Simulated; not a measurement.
# Cl₂H₂OSTi: single points with varied inputs

Aim: run Cl₂H₂OSTi under a spread of inputs, and see what each costs and gives.

Method: the settings change from run to run; program: unnamed code, Gaussian basis.

### 1 The geometry

An earlier PBE0-D4 in a triple-zeta def2 set relaxation fixed the geometry.

7 atoms, charge 0, spin multiplicity 1.

Atoms are counted from 1 here; the program's logs count them from 0.

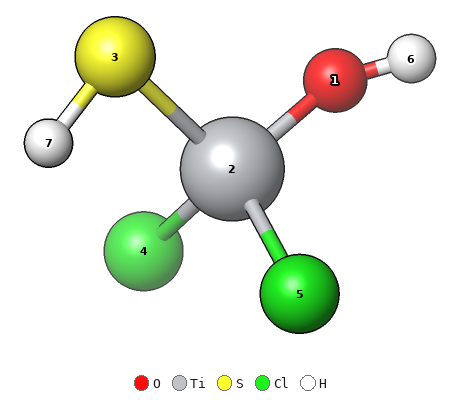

The geometry (oxygen red, titanium light grey, sulfur yellow, chlorine green, hydrogen white); atoms are numbered from 1 in the order of the file.

### 2 B3LYP/6-31G*

Set apart from the defaults: atoms shaken by 0.03 Å, a grid of angular degree 47, D3(BJ) dispersion, high accuracy, the search for lower states set to full.

The input, in.yaml:

```yaml
crystal:
  periodic: [false, false, false]
  atoms:
    - {symbol: O, position_ang: [-1.380143, 0.536918, 0.834710]}
    - {symbol: Ti, position_ang: [-0.132768, 0.026851, -0.258396]}
    - {symbol: S, position_ang: [1.361005, -1.017121, 1.041880]}
    - {symbol: Cl, position_ang: [-0.932790, -1.368753, -1.726139]}
    - {symbol: Cl, position_ang: [0.885582, 1.778123, -1.260183]}
    - {symbol: H, position_ang: [-1.906891, 1.260833, 1.276755]}
    - {symbol: H, position_ang: [2.136194, -1.290058, 0.028603]}
basis:
  gaussian: {orbitals: "6-31G*", final_grid: {core_spheres: 20, valence_spheres: 16, degree: 47}}
hamiltonian: {xc: {name: B3LYP}, dispersion: d3bj}
accuracy: high
scf: {lower_state_search: full}
output: {forces: true}
```

The run is started by

```bash
dft run in.yaml --threads 4 --pin off --events-out ev --progress --plain --max-ram 10444MiB
```

The log of the run, cut to the lines that bear on the results:

```text
Functional definition: B3LYP
  name "B3LYP"
  cite "Stephens, Devlin, Chabalowski & Frisch, J. Phys. Chem. 98, 11623 (1994) doi:10.1021/j100096a001"
  cite "Becke, Phys. Rev. A 38, 3098 (1988) doi:10.1103/PhysRevA.38.3098"
  cite "Lee, Yang & Parr, Phys. Rev. B 37, 785 (1988) doi:10.1103/PhysRevB.37.785"
  cite "Vosko, Wilk & Nusair, Can. J. Phys. 58, 1200 (1980) doi:10.1139/p80-159"
[...]
2370 factors; integrals over basis functions are off by at most 7.4e-9 eV
[...]
mean field -61080.23620307 eV, -2244.6572787916 hartree, gradient 9.6e-8 eV, S^2 0.000000; 5 other end points of the search recorded, 0 dependent functions left out
[...]
reference -61080.23624911 eV, -2244.6572804836 hartree; 41, 41 occupied and 71, 71 virtual orbitals, 2370 factors
Total energy: -61080.70552568 eV, -2244.6745260796 hartree
Atom 0 at    -1.380143     0.536918     0.834710 Å, force    -0.803465     1.054688     0.739611 eV/Å
Atom 1 at    -0.132768     0.026851    -0.258396 Å, force     0.026146     1.111075    -0.275044 eV/Å
Atom 2 at     1.361005    -1.017121     1.041880 Å, force    -0.503469     0.048364     1.413206 eV/Å
Atom 3 at    -0.932790    -1.368753    -1.726139 Å, force    -0.114062    -0.288922    -0.370394 eV/Å
Atom 4 at     0.885582     1.778123    -1.260183 Å, force    -0.321044    -0.550443     0.264917 eV/Å
Atom 5 at    -1.906891     1.260833     1.276755 Å, force     0.790754    -1.029466    -0.668373 eV/Å
Atom 6 at     2.136194    -1.290058     0.028603 Å, force     0.925140    -0.345297    -1.103924 eV/Å
Dipole moment:    -0.243595     0.186304     0.349320 e Å
```

It took 14 s on 4 threads of Arm Neoverse V2, shared host; peak memory 0.6 GiB.

Largest force 1.518 eV/Å, dipole 2.23 D.

### 3 wPBEh/def2-mTZVPP

This run has charge +1, multiplicity 2, restricted open-shell orbitals, relativity set to none.

The input, in.yaml:

```yaml
crystal:
  periodic: [false, false, false]
  atoms:
    - {symbol: O, position_ang: [-1.377256, 0.558724, 0.862312]}
    - {symbol: Ti, position_ang: [-0.135150, 0.038460, -0.245948]}
    - {symbol: S, position_ang: [1.377743, -1.025817, 1.066147]}
    - {symbol: Cl, position_ang: [-0.905632, -1.341578, -1.764128]}
    - {symbol: Cl, position_ang: [0.822958, 1.739801, -1.232058]}
    - {symbol: H, position_ang: [-1.863899, 1.272273, 1.275840]}
    - {symbol: H, position_ang: [2.142436, -1.309863, -0.007864]}
basis:
  gaussian: {orbitals: def2-mTZVPP}
total_charge: 1
magnetization: {spin_polarized: false, initial_magnetization: 1}
hamiltonian: {xc: {name: wPBEh}, pseudopotentials: {relativity: none}}
output: {forces: true}
```

The command is unchanged.

The log of the run, cut to the lines that bear on the results:

```text
Functional definition: wPBEh
  name "wPBEh"
  cite "Heyd, Scuseria & Ernzerhof, J. Chem. Phys. 118, 8207 (2003) doi:10.1063/1.1564060"
  cite "Krukau, Vydrov, Izmaylov & Scuseria, J. Chem. Phys. 125, 224106 (2006) doi:10.1063/1.2404663"
  cite "Heyd & Scuseria, J. Chem. Phys. 120, 7274 (2004) doi:10.1063/1.1668634"
  cite "Ernzerhof & Perdew, J. Chem. Phys. 109, 3313 (1998) doi:10.1063/1.476928"
  cite "Perdew, Burke & Ernzerhof, Phys. Rev. Lett. 77, 3865 (1996) doi:10.1103/PhysRevLett.77.3865"
  parent pbe
[...]
1375 factors; integrals over basis functions are off by at most 9.1e-4 eV
104 factors; integrals over basis functions are off by at most 2.4e-7 eV
[...]
mean field -61056.29333225 eV, -2243.7773945182 hartree, gradient 2.3e-5 eV, S^2 0.750000; 7 other end points of the search recorded, 0 dependent functions left out
[...]
reference -61056.29337319 eV, -2243.7773960228 hartree; 41, 40 occupied and 107, 108 virtual orbitals, 1375 factors
Total energy: -61056.29337319 eV, -2243.7773960228 hartree
Atom 0 at    -1.377256     0.558724     0.862312 Å, force     0.741181    -0.582816    -0.465197 eV/Å
Atom 1 at    -0.135150     0.038460    -0.245948 Å, force    -2.321698     1.686437    -1.694840 eV/Å
Atom 2 at     1.377743    -1.025817     1.066147 Å, force     1.230616    -0.906720     1.242181 eV/Å
Atom 3 at    -0.905632    -1.341578    -1.764128 Å, force     0.318111     0.164946     0.521297 eV/Å
Atom 4 at     0.822958     1.739801    -1.232058 Å, force    -0.048941    -0.536140     0.413944 eV/Å
Atom 5 at    -1.863899     1.272273     1.275840 Å, force    -0.257245     0.331430     0.180229 eV/Å
Atom 6 at     2.142436    -1.309863    -0.007864 Å, force     0.337976    -0.157136    -0.197614 eV/Å
Dipole moment:     0.354277    -0.132257     0.699901 e Å
```

Run time: 13 s. Hardware: 4 threads of Arm Neoverse V2, shared host; peak memory 0.69 GiB.

Largest force 3.333 eV/Å.

### 4 B97M-V/def2-TZVP

This run has unrestricted orbitals, high accuracy.

Edit in.yaml of step 3 so:

```diff
@@ -11,6 +11,6 @@
 basis:
-  gaussian: {orbitals: def2-mTZVPP}
-total_charge: 1
-magnetization: {spin_polarized: false, initial_magnetization: 1}
-hamiltonian: {xc: {name: wPBEh}, pseudopotentials: {relativity: none}}
+  gaussian: {orbitals: def2-TZVP}
+magnetization: {spin_polarized: true, initial_magnetization: 0}
+hamiltonian: {xc: {name: B97M-V}}
+accuracy: high
 output: {forces: true}
```

Launched as before.

The log of the run, cut to the lines that bear on the results:

```text
Functional definition: B97M-V
  name "B97M-V"
  cite "Mardirossian & Head-Gordon, J. Chem. Phys. 142, 074111 (2015) doi:10.1063/1.4907719"
  cite "Becke, J. Chem. Phys. 107, 8554 (1997) doi:10.1063/1.475007"
  cite "Vydrov & Van Voorhis, J. Chem. Phys. 133, 244103 (2010) doi:10.1063/1.3521275"
  # Of w^i u^j: cxij and so on, Table III.
[...]
  gx(w, u) = cx00 + cx01*u + cx02*u^2 + (cx10 + cx11*u)*w
  gss(w, u) = css00 + css02*u^2 + css10*w + (css32*w^3 + css42*w^4)*u^2
  gos(w, u) = cos00 + cos01*u + cos03*u^3 + cos10*w + cos32*w^3*u^2
[...]
      + integral(e_c_pw_mod_opposite_spin*gos(b97_w_opposite, b97_u_opposite)) + vv10(b, c)
3378 factors; integrals over basis functions are off by at most 1.1e-8 eV
[...]
mean field -61068.79234765 eV, -2244.2367248620 hartree, gradient 1.1e-8 eV, S^2 0.000000; 0 other end points of the search recorded, 0 dependent functions left out
[...]
reference -61068.79235469 eV, -2244.2367251206 hartree; 41, 41 occupied and 158, 158 virtual orbitals, 3378 factors
Total energy: -61068.79235469 eV, -2244.2367251206 hartree
Atom 0 at    -1.377256     0.558724     0.862312 Å, force    -0.283983     0.148023     0.261889 eV/Å
Atom 1 at    -0.135150     0.038460    -0.245948 Å, force     0.115594    -0.011537    -0.138663 eV/Å
Atom 2 at     1.377743    -1.025817     1.066147 Å, force     0.172574    -0.112915     0.084860 eV/Å
Atom 3 at    -0.905632    -1.341578    -1.764128 Å, force    -0.076036    -0.109035    -0.127189 eV/Å
Atom 4 at     0.822958     1.739801    -1.232058 Å, force     0.071095     0.134558    -0.084425 eV/Å
Atom 5 at    -1.863899     1.272273     1.275840 Å, force     0.046789    -0.066855    -0.047186 eV/Å
Atom 6 at     2.142436    -1.309863    -0.007864 Å, force    -0.046033     0.017762     0.050715 eV/Å
Dipole moment:    -0.169931     0.244254     0.281010 e Å
```

Wall time 83 s (4 threads of Arm Neoverse V2, shared host); peak memory 2 GiB.

Largest force 0.414 eV/Å, dipole 1.97 D, ⟨S²⟩ 0.000.

### 5 rPW86-PBE/6-31G

This run has multiplicity 3, D3(BJ) dispersion, high accuracy.

Edit in.yaml of step 4 so:

```diff
@@ -11,5 +11,5 @@
 basis:
-  gaussian: {orbitals: def2-TZVP}
-magnetization: {spin_polarized: true, initial_magnetization: 0}
-hamiltonian: {xc: {name: B97M-V}}
+  gaussian: {orbitals: 6-31G}
+magnetization: {spin_polarized: true, initial_magnetization: 2}
+hamiltonian: {xc: {name: rPW86-PBE}, dispersion: d3bj}
 accuracy: high
```

The command is unchanged.

The log of the run, cut to the lines that bear on the results:

```text
Functional definition: rPW86-PBE
  name "rPW86-PBE"
  cite "Murray, Lee & Langreth, J. Chem. Theory Comput. 5, 2754 (2009) doi:10.1021/ct900365q"
  cite "Perdew, Burke & Ernzerhof, Phys. Rev. Lett. 77, 3865 (1996) doi:10.1103/PhysRevLett.77.3865"
  parent pbe
[...]
1929 factors; integrals over basis functions are off by at most 3.8e-9 eV
[...]
mean field -61122.92862169 eV, -2246.2261962381 hartree, gradient 4.7e-8 eV, S^2 2.002074; 10 other end points of the search recorded, 0 dependent functions left out
[...]
reference -61122.92863947 eV, -2246.2261968913 hartree; 42, 40 occupied and 39, 41 virtual orbitals, 1929 factors
Total energy: -61123.17741508 eV, -2246.2353392266 hartree
Atom 0 at    -1.377256     0.558724     0.862312 Å, force    -0.781342    -0.017877     0.950772 eV/Å
Atom 1 at    -0.135150     0.038460    -0.245948 Å, force    -1.911420     0.949378    -0.694958 eV/Å
Atom 2 at     1.377743    -1.025817     1.066147 Å, force     1.597253    -1.238938     2.489570 eV/Å
Atom 3 at    -0.905632    -1.341578    -1.764128 Å, force    -0.531328    -1.593189    -1.500563 eV/Å
Atom 4 at     0.822958     1.739801    -1.232058 Å, force     1.333344     1.663622    -0.980197 eV/Å
Atom 5 at    -1.863899     1.272273     1.275840 Å, force    -0.545597     0.603620     0.526336 eV/Å
Atom 6 at     2.142436    -1.309863    -0.007864 Å, force     0.839090    -0.366615    -0.790959 eV/Å
Dipole moment:     0.155784     0.025476     0.493442 e Å
```

Run time: 38 s. Hardware: 4 threads of Arm Neoverse V2, shared host; peak memory 0.75 GiB.

Largest force 3.207 eV/Å, dipole 2.49 D, ⟨S²⟩ 2.002.

### 6 wB97/STO-3G

Options: multiplicity 3, atoms shaken by 0.03 Å.

The input, in.yaml:

```yaml
crystal:
  periodic: [false, false, false]
  atoms:
    - {symbol: O, position_ang: [-1.367579, 0.622014, 0.879957]}
    - {symbol: Ti, position_ang: [-0.142720, 0.057378, -0.225535]}
    - {symbol: S, position_ang: [1.331060, -0.973794, 1.039678]}
    - {symbol: Cl, position_ang: [-0.900773, -1.349997, -1.835951]}
    - {symbol: Cl, position_ang: [0.827072, 1.718576, -1.177785]}
    - {symbol: H, position_ang: [-1.846888, 1.308452, 1.247951]}
    - {symbol: H, position_ang: [2.172337, -1.299597, -0.050051]}
basis:
  gaussian: {orbitals: STO-3G}
magnetization: {spin_polarized: true, initial_magnetization: 2}
hamiltonian: {xc: {name: wB97}}
output: {forces: true}
```

Same command.

The log of the run, cut to the lines that bear on the results:

```text
Functional definition: wB97
  name "wB97"
  cite "Chai & Head-Gordon, J. Chem. Phys. 128, 084106 (2008) doi:10.1063/1.2834918"
  cite "Becke, J. Chem. Phys. 107, 8554 (1997) doi:10.1063/1.475007"
[...]
  # The coefficients of nought are those of the uniform gas.
[...]
      + integral(e_c_pw_opposite_spin*poly(b97_u_opposite, 1, cos1, cos2, cos3, cos4))
637 factors; integrals over basis functions are off by at most 1.2e-4 eV
245 factors; integrals over basis functions are off by at most 1.5e-6 eV
[...]
mean field -60420.52943443 eV, -2220.4135022096 hartree, gradient 6.8e-6 eV, S^2 2.002355; 6 other end points of the search recorded, 0 dependent functions left out
[...]
reference -60420.52942861 eV, -2220.4135019956 hartree; 42, 40 occupied and 10, 12 virtual orbitals, 637 factors
Total energy: -60420.52942861 eV, -2220.4135019956 hartree
Atom 0 at    -1.367579     0.622014     0.879957 Å, force     4.200223    -4.907131    -3.141113 eV/Å
Atom 1 at    -0.142720     0.057378    -0.225535 Å, force    -6.190410     1.754515    -2.230567 eV/Å
Atom 2 at     1.331060    -0.973794     1.039678 Å, force     4.584692    -2.889619     1.675184 eV/Å
Atom 3 at    -0.900773    -1.349997    -1.835951 Å, force     0.477965     0.272448     0.668766 eV/Å
Atom 4 at     0.827072     1.718576    -1.177785 Å, force     1.058749     1.130729    -0.687693 eV/Å
Atom 5 at    -1.846888     1.308452     1.247951 Å, force    -3.243525     4.355270     2.491243 eV/Å
Atom 6 at     2.172337    -1.299597    -0.050051 Å, force    -0.887694     0.283787     1.224181 eV/Å
Dipole moment:     0.542257    -0.237747     1.205282 e Å
```

It took 7.5 s on 4 threads of Arm Neoverse V2, shared host; peak memory 0.29 GiB.

Largest force 7.183 eV/Å, dipole 6.45 D, ⟨S²⟩ 2.002.

### 7 HF/aug-cc-pVDZ

This run has unrestricted orbitals.

The input, in.yaml:

```yaml
crystal:
  periodic: [false, false, false]
  atoms:
    - {symbol: O, position_ang: [-1.377256, 0.558724, 0.862312]}
    - {symbol: Ti, position_ang: [-0.135150, 0.038460, -0.245948]}
    - {symbol: S, position_ang: [1.377743, -1.025817, 1.066147]}
    - {symbol: Cl, position_ang: [-0.905632, -1.341578, -1.764128]}
    - {symbol: Cl, position_ang: [0.822958, 1.739801, -1.232058]}
    - {symbol: H, position_ang: [-1.863899, 1.272273, 1.275840]}
    - {symbol: H, position_ang: [2.142436, -1.309863, -0.007864]}
basis:
  gaussian: {orbitals: aug-cc-pVDZ}
magnetization: {spin_polarized: true, initial_magnetization: 0}
hamiltonian: {xc: {name: HF}}
output: {forces: true}
```

Same command.

The log of the run, cut to the lines that bear on the results:

```text
Functional definition: HF
  name "HF"
  cite "Fock, Z. Phys. 61, 126 (1930) doi:10.1007/BF01340294"
  parent pbe
[...]
1810 factors; integrals over basis functions are off by at most 6.5e-4 eV
[...]
mean field -60987.00448456 eV, -2241.2310763313 hartree, gradient 1.1e-5 eV, S^2 0.000000; 1 other end points of the search recorded, 0 dependent functions left out
[...]
reference -60987.00448456 eV, -2241.2310763313 hartree; 41, 41 occupied and 140, 140 virtual orbitals, 1810 factors
Total energy: -60987.00448456 eV, -2241.2310763313 hartree
Atom 0 at    -1.377256     0.558724     0.862312 Å, force    -0.501201     0.701023     0.358833 eV/Å
Atom 1 at    -0.135150     0.038460    -0.245948 Å, force    -0.305261     0.098562     0.487217 eV/Å
Atom 2 at     1.377743    -1.025817     1.066147 Å, force     0.234996    -0.145858     0.034960 eV/Å
Atom 3 at    -0.905632    -1.341578    -1.764128 Å, force    -0.180867    -0.290359    -0.333962 eV/Å
Atom 4 at     0.822958     1.739801    -1.232058 Å, force     0.197495     0.386332    -0.229244 eV/Å
Atom 5 at    -1.863899     1.272273     1.275840 Å, force     0.511796    -0.712180    -0.424522 eV/Å
Atom 6 at     2.142436    -1.309863    -0.007864 Å, force     0.043042    -0.037520     0.106718 eV/Å
Dipole moment:    -0.180115     0.248033     0.258698 e Å
```

Run time: 11 s. Hardware: 4 threads of Arm Neoverse V2, shared host; peak memory 0.82 GiB.

Largest force 0.974 eV/Å, dipole 1.93 D, ⟨S²⟩ 0.000.

### 8 PBE0/def2-TZVPD

This run has multiplicity 3, restricted open-shell orbitals, coordinates scaled by 0.92, D4 dispersion.

The input, in.yaml:

```yaml
crystal:
  periodic: [false, false, false]
  atoms:
    - {symbol: O, position_ang: [-1.267075, 0.514026, 0.793327]}
    - {symbol: Ti, position_ang: [-0.124338, 0.035383, -0.226272]}
    - {symbol: S, position_ang: [1.267524, -0.943751, 0.980855]}
    - {symbol: Cl, position_ang: [-0.833181, -1.234252, -1.622998]}
    - {symbol: Cl, position_ang: [0.757122, 1.600617, -1.133494]}
    - {symbol: H, position_ang: [-1.714787, 1.170491, 1.173773]}
    - {symbol: H, position_ang: [1.971041, -1.205074, -0.007235]}
basis:
  gaussian: {orbitals: def2-TZVPD}
magnetization: {spin_polarized: false, initial_magnetization: 2}
hamiltonian: {xc: {name: PBE0}, dispersion: d4}
output: {forces: true}
```

Same command.

The log of the run, cut to the lines that bear on the results:

```text
Functional definition: PBE0
  name "PBE0"
  cite "Adamo & Barone, J. Chem. Phys. 110, 6158 (1999) doi:10.1063/1.478522"
  cite "Perdew, Burke & Ernzerhof, Phys. Rev. Lett. 77, 3865 (1996) doi:10.1103/PhysRevLett.77.3865"
  parent pbe
[...]
1707 factors; their error is unknown
[...]
mean field -61058.28030216 eV, -2243.8504143155 hartree, gradient 4.7e-6 eV, S^2 2.000000; 8 other end points of the search recorded, 0 dependent functions left out
[...]
reference -61058.28036581 eV, -2243.8504166545 hartree; 42, 40 occupied and 202, 204 virtual orbitals, 1707 factors
Total energy: -61058.52058870 eV, -2243.8592446830 hartree
Atom 0 at    -1.267075     0.514026     0.793327 Å, force    -3.146343    -1.295960     3.229086 eV/Å
Atom 1 at    -0.124338     0.035383    -0.226272 Å, force    -0.284858     0.322122    -3.330917 eV/Å
Atom 2 at     1.267524    -0.943751     0.980855 Å, force     2.699888    -2.480892     6.754199 eV/Å
Atom 3 at    -0.833181    -1.234252    -1.622998 Å, force    -1.715211    -3.992577    -3.829324 eV/Å
Atom 4 at     0.757122     1.600617    -1.133494 Å, force     3.049127     4.421254    -2.408985 eV/Å
Atom 5 at    -1.714787     1.170491     1.173773 Å, force    -2.853556     3.886895     2.511184 eV/Å
Atom 6 at     1.971041    -1.205074    -0.007235 Å, force     2.250954    -0.860841    -2.925243 eV/Å
Dipole moment:     0.163441    -0.047845     0.574925 e Å
```

Run time: 74 s. Hardware: 4 threads of Arm Neoverse V2, shared host; peak memory 1.8 GiB.

Largest force 7.685 eV/Å, dipole 2.88 D.

### 9 HSE06/def2-mTZVPP

Options: atoms shaken by 0.15 Å, D3(BJ) dispersion.

The input, in.yaml:

```yaml
crystal:
  periodic: [false, false, false]
  atoms:
    - {symbol: O, position_ang: [-1.408316, 0.522428, 1.172239]}
    - {symbol: Ti, position_ang: [-0.222751, -0.195404, -0.244971]}
    - {symbol: S, position_ang: [1.361203, -1.278387, 1.264802]}
    - {symbol: Cl, position_ang: [-0.833266, -1.648043, -1.671105]}
    - {symbol: Cl, position_ang: [0.903115, 1.813219, -1.289313]}
    - {symbol: H, position_ang: [-1.784509, 1.418686, 1.263850]}
    - {symbol: H, position_ang: [2.097821, -1.231384, -0.074022]}
basis:
  gaussian: {orbitals: def2-mTZVPP}
hamiltonian: {xc: {name: HSE06}, dispersion: d3bj}
```

Launched as before.

The log of the run, cut to the lines that bear on the results:

```text
Functional definition: HSE06
  name "HSE06"
  cite "Heyd, Scuseria & Ernzerhof, J. Chem. Phys. 118, 8207 (2003) doi:10.1063/1.1564060"
  cite "Krukau, Vydrov, Izmaylov & Scuseria, J. Chem. Phys. 125, 224106 (2006) doi:10.1063/1.2404663"
  cite "Heyd & Scuseria, J. Chem. Phys. 120, 7274 (2004) doi:10.1063/1.1668634"
  cite "Ernzerhof & Perdew, J. Chem. Phys. 109, 3313 (1998) doi:10.1063/1.476928"
  cite "Perdew, Burke & Ernzerhof, Phys. Rev. Lett. 77, 3865 (1996) doi:10.1103/PhysRevLett.77.3865"
  parent pbe
[...]
  # The whole range is PBE's own exchange, as in plane waves. The composition of these papers is wPBEh.
[...]
1482 factors; their error is unknown
105 factors; integrals over basis functions are off by at most 2.6e-7 eV
[...]
mean field -61061.15372565 eV, -2243.9560106811 hartree, gradient 2.0e-5 eV, S^2 0.000000; 0 other end points of the search recorded, 0 dependent functions left out
reference -61061.15376633 eV, -2243.9560121759 hartree; 41, 41 occupied and 107, 107 virtual orbitals, 1482 factors
Total energy: -61061.35158994 eV, -2243.9632820596 hartree
```

Wall time 2.5 s (4 threads of Arm Neoverse V2, shared host); peak memory 0.4 GiB.

### 10 All runs side by side

| level | charge | multiplicity | geometry | functions | energy (eV) | time |
| --- | --- | --- | --- | --- | --- | --- |
| B3LYP/6-31G* | 0 | 1 | shaken | 112 | -61080.706 | 14 s |
| wPBEh/def2-mTZVPP | 1 | 2 | relaxed | 148 | -61056.293 | 13 s |
| B97M-V/def2-TZVP | 0 | 1 | relaxed | 199 | -61068.792 | 83 s |
| rPW86-PBE/6-31G | 0 | 3 | relaxed | 81 | -61123.177 | 38 s |
| wB97/STO-3G | 0 | 3 | shaken | 52 | -60420.529 | 7.5 s |
| HF/aug-cc-pVDZ | 0 | 1 | relaxed | 181 | -60987.004 | 11 s |
| PBE0/def2-TZVPD | 0 | 3 | scaled | 244 | -61058.521 | 74 s |
| HSE06/def2-mTZVPP | 0 | 1 | shaken | 148 | -61061.352 | 2.5 s |

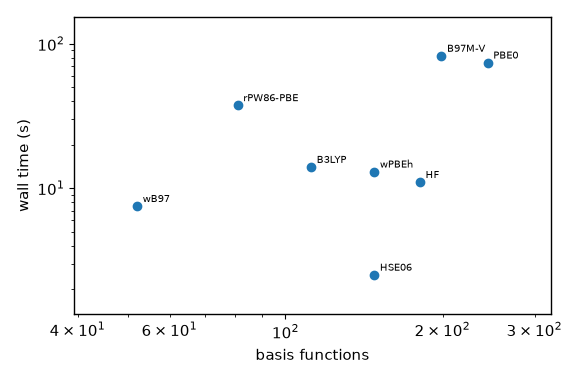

Wall time against the number of basis functions (shared host).

### 11 Results

| quantity | value |
| --- | --- |
| runs | 8 |
| quickest | HSE06/def2-mTZVPP, 2.5 s |
| slowest | B97M-V/def2-TZVP, 83 s |
| spread of total energies, same state and geometry | 81.8 eV |
| dipole, same state and geometry | 1.93 to 1.97 D |

Run time spans a factor of 33, from HSE06/def2-mTZVPP to B97M-V/def2-TZVP. The jobs differ in tasks and options as well as level. Total energies at one charge and spin differ by 82 eV between levels, so only differences within one level mean anything. At the PBE0-D4/def2-TZVP geometry and in the same state, runs without warnings or point charges leave forces up to 0.97 eV/Å (HF/aug-cc-pVDZ), against 1.5 eV/Å where the atoms were moved.
